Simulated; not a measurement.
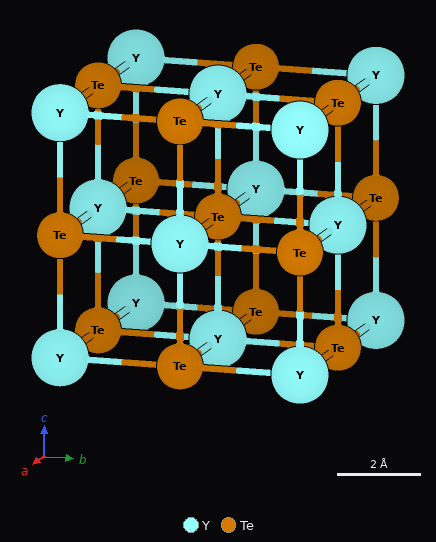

The structure as given in the input (ball-and-stick view of the cell 4 times as large as that of the calculation, set on its symmetry axes, seen slightly off an axis). An atom can appear more than once, as a periodic image. Near neighbours in the periodic cell (some may lie outside the picture): Y has 6 Te at 3.04 Å; Te has 6 Y at 3.04 Å.

Geometry relaxation of YTe (part 1 of 2)

System: YTe (Fm-3m, 2 atoms in the cell).
Method: DFT PBEsol, scalar-relativistic, plane waves, PAW, no spin polarisation.

The structure derives from an entry of the Crystallography Open Database. It belongs to a series of runs on one base structure; here: relaxed at 3 GPa.

### Input file
```yaml
crystal:
  lattice:
    - [0.0, 3.0421100772, 3.0421100772]
    - [3.0421100772, 0.0, 3.0421100772]
    - [3.0421100772, 3.0421100772, 0.0]
  atoms:
    - { symbol: "Y", position: [0.0, 0.0, 0.0] }
    - { symbol: Te, position: [0.5, 0.5, 0.5] }
basis:
  ecutwfc: 420
kpoints:
  mp_grid: { grid: [12, 12, 12] }
hamiltonian:
  xc: pbesol
scf:
  occupations: { method: fermi_dirac, width: 0.15 }
output:
  forces: true
  stress: true
  eigenvalues: true
  write_density: true
  write_potential: true
  elf: true
  volumetric_format: npy
relax:
  adjacent_minimum: "off"
  f_tol: 0.001
  max_steps: 60
  cell: { stress_tol: 0.02, p_target: 3.0 }
```

Launch command:
```bash
dft run input.yaml --threads 1 --pin off --max-ram 3072MiB --backend cpu --events-out ev --progress --plain --runs-dir out
```

### Output
```
band count auto-derived: 19 (N_el = 27.0; filled up to band 14; 18 by the electrons, moments and atoms)
Engine: dft, aarch64-unknown-linux-gnu
Pseudopotentials: kind: paw
Pseudopotential: Y, paw, valence charge 11, recommended cutoff 420 eV (normal), Y.paw
Pseudopotential: Te, paw, valence charge 16, recommended cutoff 420 eV (normal), Te.paw
Functional definition: PBEsol
  exchange = pbesol_x
  correlation = pbesol_c
Crystal: 2 atoms, lattice volume = 56.306 Å³
Basis set: ecut = 420 eV, 1067 PW (Γ), exchange–correlation on 60×60×60 points (8 copies of the dense FFT grid, shifted against one another)
Bands: 19, of which v1, the nominal top of the filled ones, is band 14 counted from 1 (13 counted from 0)
Symmetry: 48 space group operations
Space group: Fm-3m (ITA 225), of the structure as read, at distance tolerance 3.8e-5 Å
k-points: 72 of 1728
Non-local potential: Y, projectors of the file, l = 0: 3, l = 1: 2, l = 2: 2, l = 3: 1
Non-local potential: Te, projectors of the file, l = 0: 2, l = 1: 2, l = 2: 2, l = 3: 2
PAW form: soft (Blöchl's): semilocal exchange-correlation on the pseudo side does not see the compensation charge
PAW frozen core: Y, regenerated for the run's functional, and the local potential with it (the file was generated under x = pbe(κ = 0.804, μ = 0.2195149727645171), c = pbe(β = 0.06672455060314922))
PAW frozen core: Te, regenerated for the run's functional, and the local potential with it (the file was generated under x = pbe(κ = 0.804, μ = 0.2195149727645171), c = pbe(β = 0.06672455060314922))
PAW one-centre angular grid: Y, 590 points (default); XC on 64 Gauss nodes
PAW one-centre angular grid: Te, 590 points (default); XC on 64 Gauss nodes
Initial density: superposition of atomic densities (neutral atoms: chi_scale 0, normalization atom), corrected by the library's trained network
Initial wavefunctions: pseudopotential atomic-orbital guess
Functional: x = pbesol(κ = 0.804, μ = 0.12345679012345678), c = pbesol(β = 0.046)
SCF iter   1: F=—  HF=-10699.386433 eV  |F-HF|=—  |Δ(HF+E_count)|=         —  Δρ=2.46e-3  dr2=3.79e-3  ethr=1.77e-3  ⟨swp⟩=5.6  Hψ=6782  notcnv=0
preconditioner: auto → Kerker (q_TF=auto, 2.414 Å⁻¹)  [metal: Δε(μ)=0.096 eV  Ē_g=8.107 eV  σ=0.150 eV  W_gap=0.16  n_scr=14 (ndim 8)  ℏωp=14.8 eV  f_vac=0.000  D(μ)=1.10/eV (n_scr^D=8)]
SCF iter   2: F=—  HF=-10699.384411 eV  |F-HF|=—  |Δ(HF+E_count)|=   2.02e-3  Δρ=1.53e-3  dr2=1.58e-3  ethr=1.40e-5  ⟨swp⟩=2.1  Hψ=2262  notcnv=0
SCF iter   3: F=—  HF=-10699.384105 eV  |F-HF|=—  |Δ(HF+E_count)|=   3.06e-4  Δρ=3.73e-4  dr2=6.31e-5  ethr=5.84e-6  ⟨swp⟩=2.0  Hψ=2253  notcnv=0
SCF iter   4: F=—  HF=-10699.384055 eV  |F-HF|=—  |Δ(HF+E_count)|=   5.00e-5  Δρ=1.87e-4  dr2=3.23e-5  ethr=2.34e-7  ⟨swp⟩=2.0  Hψ=2288  notcnv=0
SCF iter   5: F=—  HF=-10699.384047 eV  |F-HF|=—  |Δ(HF+E_count)|=   8.25e-6  Δρ=8.52e-5  dr2=5.38e-6  ethr=1.19e-7  ⟨swp⟩=2.1  Hψ=1641  notcnv=0
SCF iter   6: F=—  HF=-10699.384045 eV  |F-HF|=—  |Δ(HF+E_count)|=   1.69e-6  Δρ=2.55e-5  dr2=3.37e-7  ethr=1.99e-8  ⟨swp⟩=2.8  Hψ=2266  notcnv=0
SCF iter   7: F=-10699.384045 eV  HF=-10699.384045 eV  |F-HF|=1.43e-8  |Δ(HF+E_count)|=   1.67e-7  Δρ=4.62e-6  dr2=1.02e-8  ethr=3.70e-10  ⟨swp⟩=10.0  Hψ=9412  notcnv=0
SCF 1 converged in 7 iterations: F = -10699.384045 eV  dr2 = 1.02e-8
  greatest PAW one-centre occupation: 0.998 electrons in one spin orbital (limit 2), on the Te atom at site 1 (counted from 0), in its partial waves of l = 2
relax step   1: F+E_penalty+E_count = -10699.38404499 eV  Δ(F+E_penalty+E_count) = +0.000e0 eV  max|allowed force component| = 9.650e-29 eV/Å  Δτ_max = 0.0000 Å  P = -0.001 GPa  Ω = 56.306 Å³  (7 SCF iters, dr2 threshold 1.00e-7 eV, accepted)
Crystal: 2 atoms, lattice volume = 51.683 Å³
Basis set: ecut = 420 eV, 965 PW (Γ), exchange–correlation on 60×60×60 points (8 copies of the dense FFT grid, shifted against one another)
Initial density: handed on by an earlier stage of this run
Initial wavefunctions: those handed on with the density
iter 1 solved again at ethr=5.00e-5 eV; its pass at ethr=3.10e-3 eV (dr2=1.35e-2 eV) is discarded
SCF iter   1: F=—  HF=-10699.295799 eV  |F-HF|=—  |Δ(HF+E_count)|=         —  Δρ=3.45e-3  dr2=1.39e-2  ethr=5.00e-5  ⟨swp⟩=1.6  Hψ=8136  notcnv=0
preconditioner: auto → Kerker (q_TF=auto, 2.448 Å⁻¹)  [metal: Δε(μ)=0.136 eV  Ē_g=8.481 eV  σ=0.150 eV  W_gap=0.22  n_scr=14 (ndim 8)  ℏωp=15.5 eV  f_vac=0.000  D(μ)=0.98/eV (n_scr^D=8)]
SCF iter   2: F=—  HF=-10699.292426 eV  |F-HF|=—  |Δ(HF+E_count)|=   3.37e-3  Δρ=2.01e-3  dr2=4.54e-3  ethr=5.00e-5  ⟨swp⟩=1.6  Hψ=1430  notcnv=0
SCF iter   3: F=—  HF=-10699.290816 eV  |F-HF|=—  |Δ(HF+E_count)|=   1.61e-3  Δρ=3.76e-4  dr2=8.74e-5  ethr=1.68e-5  ⟨swp⟩=2.0  Hψ=1644  notcnv=0
SCF iter   4: F=—  HF=-10699.290806 eV  |F-HF|=—  |Δ(HF+E_count)|=   9.98e-6  Δρ=1.21e-4  dr2=1.14e-5  ethr=3.24e-7  ⟨swp⟩=2.2  Hψ=1966  notcnv=0
SCF iter   5: F=—  HF=-10699.290805 eV  |F-HF|=—  |Δ(HF+E_count)|=   1.53e-6  Δρ=2.91e-5  dr2=6.61e-7  ethr=4.22e-8  ⟨swp⟩=2.1  Hψ=1688  notcnv=0
SCF iter   6: F=-10699.290805 eV  HF=-10699.290805 eV  |F-HF|=2.00e-10  |Δ(HF+E_count)|=   1.05e-7  Δρ=5.34e-6  dr2=1.28e-8  ethr=7.41e-10  ⟨swp⟩=10.8  Hψ=9719  notcnv=0
SCF 2 converged in 6 iterations: F = -10699.290805 eV  dr2 = 1.28e-8
relax step   2: F+E_penalty+E_count = -10699.29080452 eV  Δ(F+E_penalty+E_count) = +9.324e-2 eV  max|allowed force component| = 1.019e-29 eV/Å  Δτ_max = 0.0000 Å  P = +7.016 GPa  Ω = 51.683 Å³  energy of the carried Pulay correction = +5.198e-4 eV  (6 SCF iters, dr2 threshold 2.00e-7 eV, rejected (line search))
Crystal: 2 atoms, lattice volume = 54.232 Å³
iter 1 solved again at ethr=1.83e-5 eV; its pass at ethr=3.10e-3 eV (dr2=4.93e-3 eV) is discarded
SCF iter   1: F=—  HF=-10699.368704 eV  |F-HF|=—  |Δ(HF+E_count)|=         —  Δρ=1.99e-3  dr2=4.98e-3  ethr=1.83e-5  ⟨swp⟩=1.1  Hψ=8909  notcnv=0
preconditioner: auto → Kerker (q_TF=auto, 2.429 Å⁻¹)  [metal: Δε(μ)=0.113 eV  Ē_g=8.346 eV  σ=0.150 eV  W_gap=0.19  n_scr=14 (ndim 8)  ℏωp=15.1 eV  f_vac=0.000  D(μ)=1.04/eV (n_scr^D=8)]
SCF iter   2: F=—  HF=-10699.367510 eV  |F-HF|=—  |Δ(HF+E_count)|=   1.19e-3  Δρ=1.17e-3  dr2=1.68e-3  ethr=1.83e-5  ⟨swp⟩=1.5  Hψ=1411  notcnv=0
SCF iter   3: F=—  HF=-10699.366942 eV  |F-HF|=—  |Δ(HF+E_count)|=   5.68e-4  Δρ=2.16e-4  dr2=2.77e-5  ethr=6.21e-6  ⟨swp⟩=2.0  Hψ=1653  notcnv=0
SCF iter   4: F=—  HF=-10699.366944 eV  |F-HF|=—  |Δ(HF+E_count)|=   1.53e-6  Δρ=7.98e-5  dr2=4.87e-6  ethr=1.02e-7  ⟨swp⟩=2.4  Hψ=2061  notcnv=0
SCF iter   5: F=—  HF=-10699.366945 eV  |F-HF|=—  |Δ(HF+E_count)|=   1.48e-6  Δρ=1.95e-5  dr2=3.09e-7  ethr=1.80e-8  ⟨swp⟩=2.1  Hψ=1654  notcnv=0
SCF iter   6: F=—  HF=-10699.366945 eV  |F-HF|=—  |Δ(HF+E_count)|=   3.81e-7  Δρ=4.07e-6  dr2=1.76e-8  ethr=1.15e-9  ⟨swp⟩=2.1  Hψ=2000  notcnv=0
SCF iter   7: F=—  HF=-10699.366945 eV  |F-HF|=—  |Δ(HF+E_count)|=   4.07e-9  Δρ=7.24e-7  dr2=2.04e-10  ethr=6.51e-11  ⟨swp⟩=2.2  Hψ=2347  notcnv=0
SCF iter   8: F=—  HF=-10699.366945 eV  |F-HF|=—  |Δ(HF+E_count)|=  1.07e-10  Δρ=1.48e-7  dr2=1.16e-11  ethr=1.00e-12  ⟨swp⟩=2.7  Hψ=2348  notcnv=0
SCF iter   9: F=-10699.366945 eV  HF=-10699.366945 eV  |F-HF|=1.82e-12  |Δ(HF+E_count)|=  1.82e-12  Δρ=2.24e-8  dr2=3.37e-13  ethr=1.00e-12  ⟨swp⟩=5.9  Hψ=5248  notcnv=0
SCF 3 converged in 9 iterations: F = -10699.366945 eV  dr2 = 3.37e-13
relax step   3: F+E_penalty+E_count = -10699.36694481 eV  Δ(F+E_penalty+E_count) = +1.710e-2 eV  max|allowed force component| = 8.940e-30 eV/Å  Δτ_max = 0.0000 Å  P = +2.768 GPa  Ω = 54.232 Å³  energy of the carried Pulay correction = +2.241e-4 eV  (9 SCF iters, accepted)
Crystal: 2 atoms, lattice volume = 54.065 Å³
iter 1 solved again at ethr=5.17e-8 eV; its pass at ethr=3.10e-3 eV (dr2=1.40e-5 eV) is discarded
SCF iter   1: F=—  HF=-10699.363963 eV  |F-HF|=—  |Δ(HF+E_count)|=         —  Δρ=1.25e-4  dr2=1.96e-5  ethr=5.17e-8  ⟨swp⟩=2.4  Hψ=7729  notcnv=0
preconditioner: auto → Kerker (q_TF=auto, 2.430 Å⁻¹)  [metal: Δε(μ)=0.114 eV  Ē_g=8.318 eV  σ=0.150 eV  W_gap=0.19  n_scr=14 (ndim 8)  ℏωp=15.2 eV  f_vac=0.000  D(μ)=1.04/eV (n_scr^D=8)]
SCF iter   2: F=—  HF=-10699.363959 eV  |F-HF|=—  |Δ(HF+E_count)|=   3.87e-6  Δρ=7.18e-5  dr2=6.29e-6  ethr=5.17e-8  ⟨swp⟩=2.0  Hψ=1578  notcnv=0
SCF iter   3: F=—  HF=-10699.363957 eV  |F-HF|=—  |Δ(HF+E_count)|=   2.21e-6  Δρ=1.50e-5  dr2=1.51e-7  ethr=2.33e-8  ⟨swp⟩=2.0  Hψ=1643  notcnv=0
SCF iter   4: F=-10699.363957 eV  HF=-10699.363957 eV  |F-HF|=5.22e-9  |Δ(HF+E_count)|=   2.34e-8  Δρ=5.13e-6  dr2=2.02e-8  ethr=4.97e-10  ⟨swp⟩=9.9  Hψ=9104  notcnv=0
SCF 4 converged in 4 iterations: F = -10699.363957 eV  dr2 = 2.02e-8
relax step   4: F+E_penalty+E_count = -10699.36395692 eV  Δ(F+E_penalty+E_count) = +2.988e-3 eV  max|allowed force component| = 1.269e-29 eV/Å  Δτ_max = 0.0000 Å  P = +3.016 GPa  Ω = 54.065 Å³  energy of the carried Pulay correction = +2.427e-4 eV  (4 SCF iters, dr2 threshold 1.34e-7 eV, accepted)
Initial wavefunctions: pseudopotential atomic-orbital guess (no wavefunctions were taken with the density)
iter 1 solved again at ethr=1.31e-7 eV; its pass at ethr=3.10e-3 eV (dr2=3.54e-5 eV) is discarded
SCF iter   1: F=—  HF=-10699.363712 eV  |F-HF|=—  |Δ(HF+E_count)|=         —  Δρ=2.85e-5  dr2=8.03e-8  ethr=1.31e-7  ⟨swp⟩=3.2  Hψ=10720  notcnv=0
preconditioner: auto → Kerker (q_TF=auto, 2.430 Å⁻¹)  [metal: Δε(μ)=0.114 eV  Ē_g=8.320 eV  σ=0.150 eV  W_gap=0.19  n_scr=14 (ndim 8)  ℏωp=15.2 eV  f_vac=0.000  D(μ)=1.04/eV (n_scr^D=8)]
SCF iter   2: F=—  HF=-10699.363713 eV  |F-HF|=—  |Δ(HF+E_count)|=   7.92e-7  Δρ=1.47e-5  dr2=2.38e-8  ethr=2.97e-10  ⟨swp⟩=2.0  Hψ=2360  notcnv=0
SCF iter   3: F=—  HF=-10699.363713 eV  |F-HF|=—  |Δ(HF+E_count)|=   1.31e-8  Δρ=3.66e-6  dr2=3.91e-9  ethr=8.80e-11  ⟨swp⟩=2.0  Hψ=2016  notcnv=0
SCF iter   4: F=—  HF=-10699.363713 eV  |F-HF|=—  |Δ(HF+E_count)|=  3.77e-10  Δρ=6.27e-7  dr2=2.90e-10  ethr=1.45e-11  ⟨swp⟩=1.4  Hψ=1424  notcnv=0
SCF iter   5: F=—  HF=-10699.363713 eV  |F-HF|=—  |Δ(HF+E_count)|=  5.46e-12  Δρ=1.45e-7  dr2=1.22e-11  ethr=1.07e-12  ⟨swp⟩=2.4  Hψ=1961  notcnv=0
SCF iter   6: F=-10699.363713 eV  HF=-10699.363713 eV  |F-HF|=1.82e-12  |Δ(HF+E_count)|=  1.82e-12  Δρ=2.32e-8  dr2=2.36e-13  ethr=1.00e-12  ⟨swp⟩=6.3  Hψ=5817  notcnv=0
SCF 5 converged in 6 iterations: F = -10699.363713 eV  dr2 = 2.36e-13
relax step   5: F+E_penalty+E_count = -10699.36371287 eV  Δ(F+E_penalty+E_count) = +2.440e-4 eV  max|allowed force component| = 6.968e-30 eV/Å  Δτ_max = 0.0000 Å  P = +3.015 GPa  Ω = 54.065 Å³  stress off target by 1.53e-2 GPa  SCF on the basis re-selected at this cell (its energy is not comparable with the rows above)  (6 SCF iters)
```

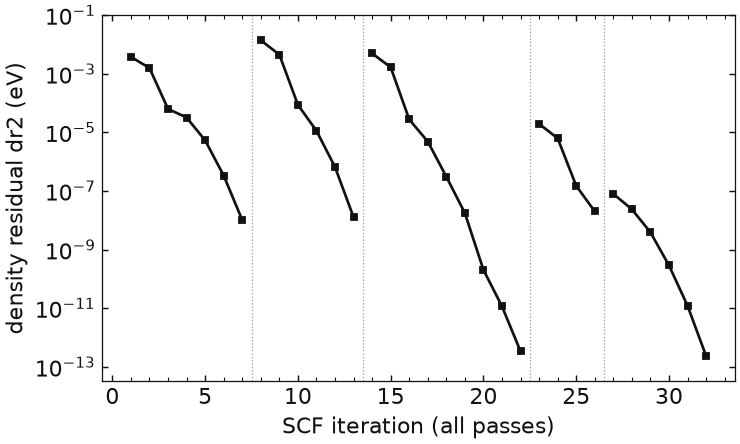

Convergence of the self-consistent field: density residual dr2 against the SCF iteration. The dotted lines part the SCF passes of the relaxation: geometry steps, rejected trials and re-solves on a re-selected basis. The 5 passes take 4 to 9 iterations each, 32 in all.

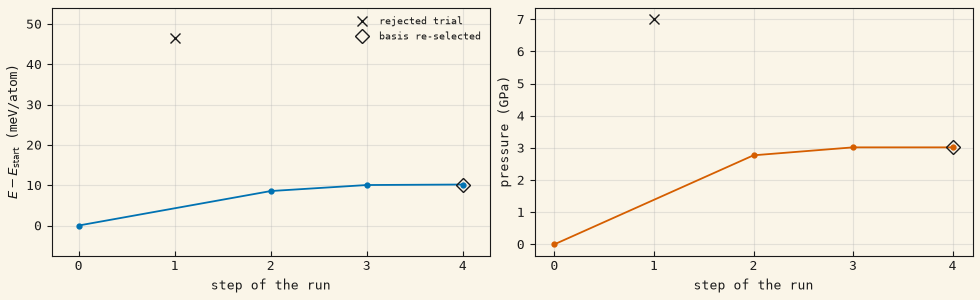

Progress of the relaxation, step by step (the first geometry is step 0 here and step 1 in the log).

Cost: the PBEsol cell relaxation behind this (2 atoms in its input) took 23 s (wall time) on one thread of Arm Neoverse V1, with a peak memory of 0.38 GiB. The host was shared, and the program was a development build.
